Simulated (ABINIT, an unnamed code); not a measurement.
Two runs on Mg2Ge (Fm-3m).

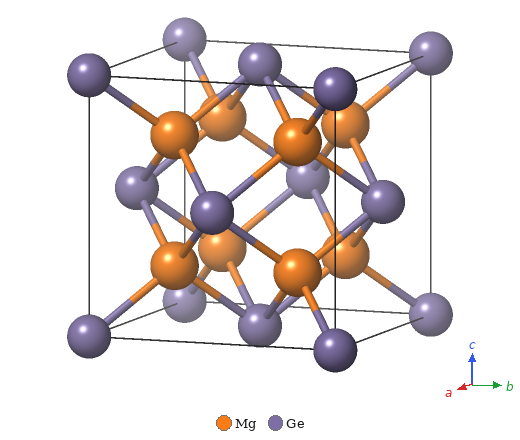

The structure (magnesium orange, germanium purple). Some periodic images of atoms are drawn too.

The database entry behind the starting cell differs from later determinations by our own check (0.1 to 0.3 % short, probably kX units), so it need not match the best structure at ambient conditions.

```
Mg Ge
1.0
     0.00000    3.18900    3.18900
     3.18900    0.00000    3.18900
     3.18900    3.18900    0.00000
Mg Ge
2 1
Cartesian
  1.5945 1.5945 1.5945
  4.7835 4.7835 4.7835
  0.0000 0.0000 0.0000
```

The cell and positions come from the Crystallography Open Database and are kept as given unless a step says otherwise.

The first (ABINIT, G0W0 on PBE, norm-conserving files, 4×4×4 mesh, 190 bands, screening to 176.9 eV, Godby-Needs plasmon pole) moved the gap on the mesh from 0.13 eV to 0.48 eV.

Q: What gap does the second give (ABINIT, G0W0 on PBE, norm-conserving files, 4×4×4 mesh, 437 bands, screening to 272.1 eV, Godby-Needs plasmon pole)?

0.55 eV, that is +0.07 eV from the first. More bands and a higher cutoff deepen the correlation part, unequally for the two edges.

In the G0W0 run levels were corrected at 2 k points alone, so a gap called «on the mesh» is the least over those, and an edge elsewhere would be missed.

The 4×4×4 mesh is coarse for this cell, which bears on the long-range parts of exchange and screening.

Wall times in the study that this comes from, which may hold more runs than are used here (ABINIT, PBE, Mg2Ge, 3 atoms, cutoff 56 Ha), all on 8 MPI ranks of Arm Neoverse V1, shared host:

| run | k-mesh | bands | screening cutoff | frequencies | wall time |
| --- | --- | --- | --- | --- | --- |
| SCF | 6×6×6 | – | – | – | 24 s |
| states at fixed density | 4×4×4 | 479 | – | – | 6.1 min |
| screening | 4×4×4 | 190 | 6.5 Ha | plasmon pole | 2.5 min |
| G0W0 self-energy | 4×4×4 | 190 | 6.5 Ha | plasmon pole | 21 s |
| screening | 4×4×4 | 437 | 10 Ha | plasmon pole | 11 min |
| G0W0 self-energy | 4×4×4 | 437 | 10 Ha | plasmon pole | 2.1 min |

Each time is that of one step. Some steps read the files of earlier runs, which need not all be listed here.

[Paths, hosts, dates, memory and timing lines, banners, echoed tables and standing remarks are left out of the program output.]

[Logs are printed without paths, hosts, clocks, repeated set-up lines and the standing remarks that a program may print on its own settings, such as how far it seeks lower states.]

[Runs of the session that timed out or met a known fault of the program may be left out.]

[Hosts, paths, dates, database ids (printed as entryN), source tags and the programs' standing remarks are cut or masked in the printed files.]

[G0W0 gaps are taken among the corrected bands and points alone; a level outside them can change the order at an edge.]

[Where the unnamed code stands beside ABINIT at settings called matched, ABINIT's density can come from a denser mesh and the files from another edition; pairs whose starting gaps differed by over 0.03 eV were left out, so agreement reads better than it is.]
